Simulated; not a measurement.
## Run report: W3O8, single-point calculation (part 1 of 2)

W3O8 (11 atoms in the cell), computed with DFT PBEsol, scalar-relativistic, plane waves, PAW, spin-polarised.

The structure derives from a Materials Project entry. Figures and captions count atoms from 1; the log counts them from 0 in places.

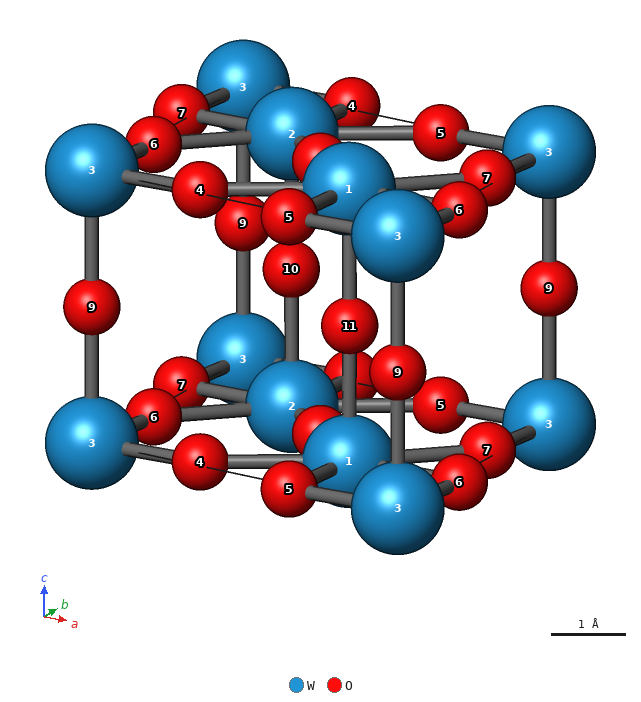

**Figure 1.** The structure as given in the input (ball-and-stick view of the cell of the calculation, seen slightly off an axis; atoms are numbered from 1 in the order of the input). An atom can appear more than once, as a periodic image.

## The input
```yaml
crystal:
  lattice:
    - [3.1848172493, -5.2506037314, 0.0]
    - [3.1848172493, 5.2506037314, 0.0]
    - [0.0, 0.0, 3.79111389]
  atoms:
    - { symbol: W, position: [0.68419384, 0.31580616, 0.0] }
    - { symbol: W, position: [0.31580616, 0.68419384, 0.0] }
    - { symbol: W, position: [0.0, 0.0, 0.0], spin: 1.0 }
    - { symbol: O, position: [0.33727908, 0.03468753, 0.0] }
    - { symbol: O, position: [0.66272092, 0.96531247, 0.0] }
    - { symbol: O, position: [0.03468753, 0.33727908, 0.0] }
    - { symbol: O, position: [0.96531247, 0.66272092, 0.0] }
    - { symbol: O, position: [0.5, 0.5, 0.0] }
    - { symbol: O, position: [0.0, 0.0, 0.5] }
    - { symbol: O, position: [0.31082164, 0.68917836, 0.5] }
    - { symbol: O, position: [0.68917836, 0.31082164, 0.5] }
basis:
  ecutwfc: 420
kpoints:
  mp_grid: { grid: [4, 4, 6] }
hamiltonian:
  xc: pbesol
scf:
  occupations: { method: gaussian, width: 0.1 }
  lower_state_search: "off"
output:
  forces: true
  stress: true
  eigenvalues: true
  populations: true
magnetization:
  spin_polarized: true
```

Machine: 2 threads of Arm Neoverse V2, 24 GiB of memory available, shared host.

Run as:
```bash
dft run input.yaml --threads 2 --pin off --max-ram 5120MiB --backend cpu --events-out ev --progress --plain --runs-dir out
```

## What the program printed
```
Engine: dft, aarch64-unknown-linux-gnu
Pseudopotentials: kind: paw
Pseudopotential: W, paw, valence charge 14, recommended cutoff 420 eV (normal), W.paw
Pseudopotential: O, paw, valence charge 6, recommended cutoff 420 eV (normal), O.paw
Functional definition: PBEsol
  exchange = pbesol_x
  correlation = pbesol_c
Crystal: 11 atoms, lattice volume = 126.792 Å³
Basis set: ecut = 420 eV, 2495 PW (Γ), exchange–correlation on 90×90×54 points (8 copies of the dense FFT grid, shifted against one another)
Bands: 57, of which v1, the nominal top of the filled ones, is band 45 counted from 1 (44 counted from 0)
Symmetry: 8 space group operations
Space group: Cmmm (ITA 65), of the structure as read, at distance tolerance 5.0e-5 Å
Magnetic group: BNS 65.481 (UNI 579), of the structure as read, at distance tolerance 5.0e-5 Å
k-points: 28 of 96
Non-local potential: W, projectors of the file, l = 0: 3, l = 1: 2, l = 2: 2, l = 3: 1
Non-local potential: O, projectors of the file, l = 0: 2, l = 1: 2, l = 2: 1
PAW form: soft (Blöchl's): semilocal exchange-correlation on the pseudo side does not see the compensation charge
PAW frozen core: W, regenerated for the run's functional, and the local potential with it (the file was generated under x = pbe(κ = 0.804, μ = 0.2195149727645171), c = pbe(β = 0.06672455060314922))
PAW frozen core: O, regenerated for the run's functional, and the local potential with it (the file was generated under x = pbe(κ = 0.804, μ = 0.2195149727645171), c = pbe(β = 0.06672455060314922))
PAW one-centre angular grid: W, 590 points (default); XC on 64 Gauss nodes
PAW one-centre angular grid: O, 110 points (default); XC on 64 Gauss nodes
Initial density: superposition of atomic densities (chi_scale 0.1, normalization cell, long waves kept (reshape's long-wave potential 0.01 eV rms))
Starting moments: Σ|m| = 1 μB on 1 of 11 sites
Initial wavefunctions: pseudopotential atomic-orbital guess
Functional: x = pbesol(κ = 0.804, μ = 0.12345679012345678), c = pbesol(β = 0.046)
SCF iter   1: F=—  HF=-35265.329125 eV  |F-HF|=—  |Δ(HF+E_count)|=         —  Δρ=6.96e-2 (↑6.96e-2 ↓6.80e-2)  dr2=2.52e1  dr2_m=1.71e-1  M=0.708 μB ∫|m|=0.745 μB  β_m=0.30  ethr=3.10e-3  ⟨swp⟩=5.5  Hψ=12368  notcnv=0  defer=3
preconditioner: auto → Kerker (q_TF=auto, 2.577 Å⁻¹)  [metal: Δε(μ)=0.007 eV  Ē_g=13.094 eV  σ=0.100 eV  W_gap=0.04  n_scr=36 (ndim 8)  ℏωp=26.8 eV  f_vac=0.028  D(μ)=6.58/eV (n_scr^D=60)]
spin=Collinear: Kerker preconditioning applied to the charge; magnetization (m = ρ↑ − ρ↓) channel mixes plain (no charge-response kernel on spin).
SCF iter   2: F=—  HF=-35260.455634 eV  |F-HF|=—  |Δ(HF+E_count)|=    4.87e0  Δρ=3.36e-2 (↑3.36e-2 ↓3.32e-2)  dr2=5.45e0  dr2_m=9.40e-2  M=0.756 μB ∫|m|=0.806 μB  β_m=0.30  ethr=3.10e-3  ⟨swp⟩=3.0  Hψ=6221  notcnv=0  defer=186
SCF iter   3: F=—  HF=-35259.391793 eV  |F-HF|=—  |Δ(HF+E_count)|=    1.06e0  Δρ=1.89e-2 (↑1.84e-2 ↓1.89e-2)  dr2=5.16e-1  dr2_m=5.64e-2  M=0.831 μB ∫|m|=0.893 μB  β_m=0.30  ethr=3.10e-3  ⟨swp⟩=2.0  Hψ=5417  notcnv=0  defer=184
SCF iter   4: F=—  HF=-35259.390429 eV  |F-HF|=—  |Δ(HF+E_count)|=   1.36e-3  Δρ=8.01e-3 (↑8.01e-3 ↓7.98e-3)  dr2=2.34e-1  dr2_m=2.83e-2  M=0.773 μB ∫|m|=0.840 μB  β_m=0.30  ethr=5.73e-4  ⟨swp⟩=2.1  Hψ=5501  notcnv=0  defer=178
SCF iter   5: F=—  HF=-35259.376637 eV  |F-HF|=—  |Δ(HF+E_count)|=   1.38e-2  Δρ=4.80e-3 (↑4.80e-3 ↓4.32e-3)  dr2=3.18e-2  dr2_m=1.95e-2  M=0.867 μB ∫|m|=0.934 μB  β_m=1.00  ethr=2.60e-4  ⟨swp⟩=2.0  Hψ=4895  notcnv=0  defer=178
SCF iter   6: F=—  HF=-35259.406764 eV  |F-HF|=—  |Δ(HF+E_count)|=   3.01e-2  Δρ=4.59e-3 (↑4.59e-3 ↓1.60e-3)  dr2=6.23e-2  dr2_m=4.98e-3  M=0.969 μB ∫|m|=1.044 μB  β_m=1.00  ethr=3.53e-5  ⟨swp⟩=2.0  Hψ=5457  notcnv=0  defer=178
SCF iter   7: F=—  HF=-35259.410126 eV  |F-HF|=—  |Δ(HF+E_count)|=   3.36e-3  Δρ=3.43e-3 (↑3.43e-3 ↓1.77e-3)  dr2=5.10e-2  dr2_m=2.39e-3  M=0.881 μB ∫|m|=0.971 μB  β_m=0.30  ethr=3.53e-5  ⟨swp⟩=2.0  Hψ=5577  notcnv=0  defer=178
SCF iter   8: F=—  HF=-35259.408826 eV  |F-HF|=—  |Δ(HF+E_count)|=   1.30e-3  Δρ=1.97e-3 (↑1.97e-3 ↓8.48e-4)  dr2=1.41e-2  dr2_m=6.27e-4  M=0.901 μB ∫|m|=0.987 μB  β_m=0.30  ethr=3.53e-5  ⟨swp⟩=1.9  Hψ=3860  notcnv=0  defer=178
SCF iter   9: F=—  HF=-35259.408880 eV  |F-HF|=—  |Δ(HF+E_count)|=   5.41e-5  Δρ=1.30e-3 (↑1.30e-3 ↓6.33e-4)  dr2=7.63e-3  dr2_m=3.30e-4  M=0.959 μB ∫|m|=1.042 μB  β_m=1.00  ethr=1.57e-5  ⟨swp⟩=2.0  Hψ=4042  notcnv=0  defer=178
SCF iter  10: F=—  HF=-35259.409095 eV  |F-HF|=—  |Δ(HF+E_count)|=   2.16e-4  Δρ=3.59e-4 (↑3.05e-4 ↓3.59e-4)  dr2=7.43e-4  dr2_m=2.83e-5  M=0.951 μB ∫|m|=1.038 μB  β_m=0.30  ethr=8.47e-6  ⟨swp⟩=1.3  Hψ=3355  notcnv=0  defer=178
SCF iter  11: F=—  HF=-35259.409418 eV  |F-HF|=—  |Δ(HF+E_count)|=   3.22e-4  Δρ=4.83e-4 (↑4.83e-4 ↓1.84e-4)  dr2=3.13e-4  dr2_m=1.04e-4  M=0.940 μB ∫|m|=1.028 μB  β_m=0.30  ethr=8.26e-7  ⟨swp⟩=2.2  Hψ=4787  notcnv=0  defer=178
SCF iter  12: F=—  HF=-35259.409484 eV  |F-HF|=—  |Δ(HF+E_count)|=   6.59e-5  Δρ=2.27e-4 (↑2.27e-4 ↓1.56e-4)  dr2=5.99e-5  dr2_m=3.16e-5  M=0.943 μB ∫|m|=1.031 μB  β_m=0.30  ethr=3.47e-7  ⟨swp⟩=1.2  Hψ=3015  notcnv=0  defer=178
SCF iter  13: F=—  HF=-35259.409941 eV  |F-HF|=—  |Δ(HF+E_count)|=   4.58e-4  Δρ=1.77e-4 (↑1.30e-4 ↓1.77e-4)  dr2=1.89e-4  dr2_m=2.63e-6  M=0.949 μB ∫|m|=1.036 μB  β_m=0.30  ethr=6.66e-8  ⟨swp⟩=2.0  Hψ=5567  notcnv=0  defer=178
Mixer restart at iter 13: flushing history
spin-set hold released at iteration 13 (site moments contracting): the magnetisation degrees of freedom join the quasi-Newton model from the next iteration; the mixer history was flushed
SCF iter  14: F=—  HF=-35259.409940 eV  |F-HF|=—  |Δ(HF+E_count)|=   9.33e-7  Δρ=1.14e-4 (↑5.65e-5 ↓1.14e-4)  dr2=1.46e-5  dr2_m=6.55e-6  M=0.946 μB ∫|m|=1.034 μB  β_m=0.38  ethr=6.66e-8  ⟨swp⟩=1.9  Hψ=3540  notcnv=0  defer=178
SCF iter  15: F=—  HF=-35259.409952 eV  |F-HF|=—  |Δ(HF+E_count)|=   1.17e-5  Δρ=6.59e-5 (↑6.40e-5 ↓6.59e-5)  dr2=5.61e-6  dr2_m=4.27e-6  M=0.946 μB ∫|m|=1.033 μB  β_m=0.68  ethr=1.62e-8  ⟨swp⟩=1.5  Hψ=3062  notcnv=0  defer=178
SCF iter  16: F=—  HF=-35259.409960 eV  |F-HF|=—  |Δ(HF+E_count)|=   8.05e-6  Δρ=3.78e-5 (↑3.78e-5 ↓2.08e-5)  dr2=5.24e-6  dr2_m=3.77e-7  M=0.946 μB ∫|m|=1.033 μB  β_m=0.65  ethr=6.23e-9  ⟨swp⟩=2.0  Hψ=5413  notcnv=0  defer=178
SCF iter  17: F=—  HF=-35259.409960 eV  |F-HF|=—  |Δ(HF+E_count)|=   3.12e-8  Δρ=1.02e-5 (↑1.00e-5 ↓1.02e-5)  dr2=1.13e-6  dr2_m=4.43e-8  M=0.946 μB ∫|m|=1.034 μB  β_m=0.82  ethr=5.82e-9  ⟨swp⟩=2.0  Hψ=4086  notcnv=0  defer=178
SCF iter  18: F=—  HF=-35259.409961 eV  |F-HF|=—  |Δ(HF+E_count)|=   3.91e-7  Δρ=1.10e-5 (↑1.10e-5 ↓4.21e-6)  dr2=4.48e-7  dr2_m=3.54e-8  M=0.947 μB ∫|m|=1.034 μB  β_m=0.91  ethr=1.26e-9  ⟨swp⟩=2.0  Hψ=4415  notcnv=0  defer=178
iter 19 did not close the SCF: its close was put off for a magnetic moment that had not settled (scf_convergence_deferred on its scf_iter line)
SCF iter  19: F=-35259.409961 eV  HF=-35259.409961 eV  |F-HF|=4.55e-8  |Δ(HF+E_count)|=   4.72e-8  Δρ=4.76e-6 (↑4.76e-6 ↓3.94e-6)  dr2=7.12e-8  dr2_m=2.54e-9  M=0.947 μB ∫|m|=1.034 μB  β_m=0.79  ethr=1.11e-10  ⟨swp⟩=10.9  Hψ=13910  notcnv=0
iter 20 did not close the SCF: its close was put off for a magnetic moment that had not settled (scf_convergence_deferred on its scf_iter line)
SCF iter  20: F=-35259.409961 eV  HF=-35259.409961 eV  |F-HF|=3.92e-9  |Δ(HF+E_count)|=   6.77e-9  Δρ=1.77e-6 (↑1.15e-6 ↓1.77e-6)  dr2=9.76e-9  dr2_m=1.46e-9  M=0.947 μB ∫|m|=1.034 μB  β_m=0.89  ethr=7.92e-11  ⟨swp⟩=2.1  Hψ=10040  notcnv=0
SCF iter  21: F=-35259.409961 eV  HF=-35259.409961 eV  |F-HF|=4.07e-10  |Δ(HF+E_count)|=   2.47e-9  Δρ=7.82e-7 (↑7.82e-7 ↓6.43e-7)  dr2=1.48e-9  dr2_m=3.97e-10  M=0.947 μB ∫|m|=1.034 μB  ethr=1.08e-11  ⟨swp⟩=1.5  Hψ=7992  notcnv=0
SCF 1 converged in 21 iterations: F = -35259.409961 eV  dr2 = 1.48e-9
  greatest PAW one-centre occupation: 1.000 electrons in one spin orbital (limit 2), on the W atom at site 2 (counted from 0), in its partial waves of l = 0
```

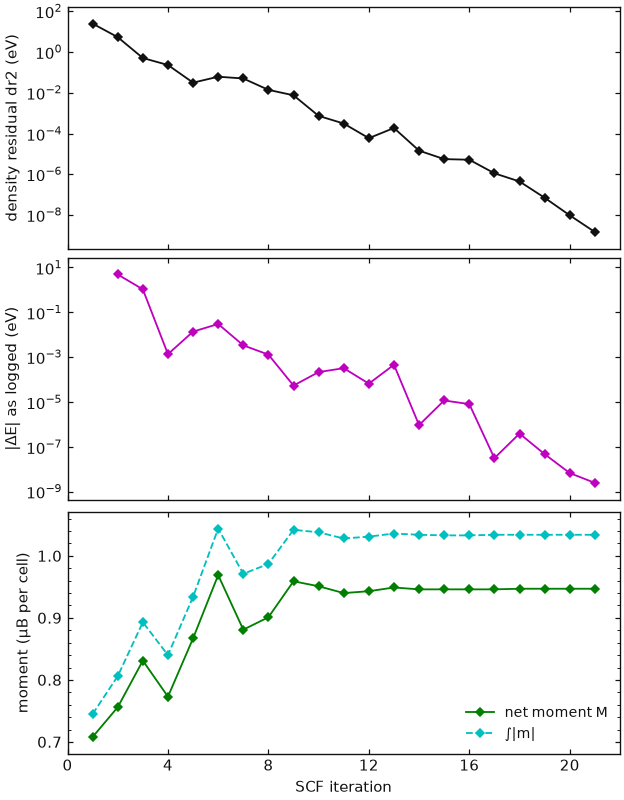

**Figure 2.** Convergence of the self-consistent field: density residual dr2, size of the energy change and magnetic moment against the SCF iteration. The residual comes down, with one marked jump up, by a factor of about 3, at step 13. The net moment goes from 0.7 to 0.9 μB per cell.
